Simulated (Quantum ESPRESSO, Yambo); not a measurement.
Two runs on SiC (Moissanite).

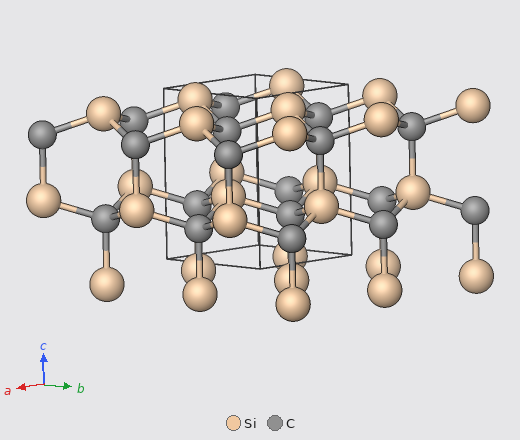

The structure (silicon light orange, carbon grey). 3×3×1 cells are drawn. Some periodic images of atoms are drawn too.

The structure is hexagonal, space group P6_3mc (No. 186). The conventional cell has a = 3.076 Å, b = 3.076 Å, c = 5.048 Å, α = 90.00°, β = 90.00°, γ = 120.00°. Si has 4 C at 1.87 to 1.94 Å nearest. Nearest to C lie 4 Si at 1.87 to 1.94 Å. Farther neighbours are not listed.

```xyz
4
Lattice="3.0760 0.0000 0.0000 -1.5380 2.6639 0.0000 0.0000 0.0000 5.0480" Properties=species:S:1:pos:R:3 pbc="T T T"
Si    0.0000    1.7759    0.0000
Si    1.5380    0.8880    2.5240
C     0.0000    1.7759    1.9435
C     1.5380    0.8880    4.4675
```

The cell and positions come from the Crystallography Open Database and are kept as given unless a step says otherwise.

The first (Yambo, G0W0 on PBE, norm-conserving files, 6×6×4 mesh, 116 bands, screening to 142.9 eV, Godby-Needs plasmon pole) moved the gap on the mesh from 2.33 eV to 2.92 eV.

Question: What gap does the second give (Yambo, one-shot COHSEX on PBE, norm-conserving files, 6×6×4 mesh, 116 bands, screening to 142.9 eV, static)?

3.83 eV, that is +0.91 eV from the first. The static limit lacks the factor Z and usually overshoots.

In the one-shot COHSEX run levels were corrected at 3 k points alone, so a gap called «on the mesh» is the least over those, and an edge elsewhere would be missed.

Measured cost of this study's runs, whether or not they are used above (PBE, SiC, 4 atoms, k-mesh 6×6×4, cutoff 74 Ry), all on 8 MPI ranks of Intel Xeon Platinum 8488C (Sapphire Rapids), shared host:

| program | run | bands | wall time |
| --- | --- | --- | --- |
| Quantum ESPRESSO's pw.x | SCF | – | 3.6 s |
| Quantum ESPRESSO's pw.x | states at fixed density | 273 | 26 s |

Each time is that of one step. Some steps read the files of earlier runs, which need not all be listed here.

[Paths, hosts, dates, memory and timing lines, banners, echoed tables and standing remarks are left out of the program output.]

[Logs are printed without paths, hosts, clocks, repeated set-up lines and the standing remarks that a program may print on its own settings, such as how far it seeks lower states.]

[Runs of the session that timed out or met a known fault of the program may be left out.]

[Hosts, paths, dates, database ids (printed as entryN), source tags and the programs' standing remarks are cut or masked in the printed files.]

[This study's Quantum ESPRESSO runs used version 7.5.]
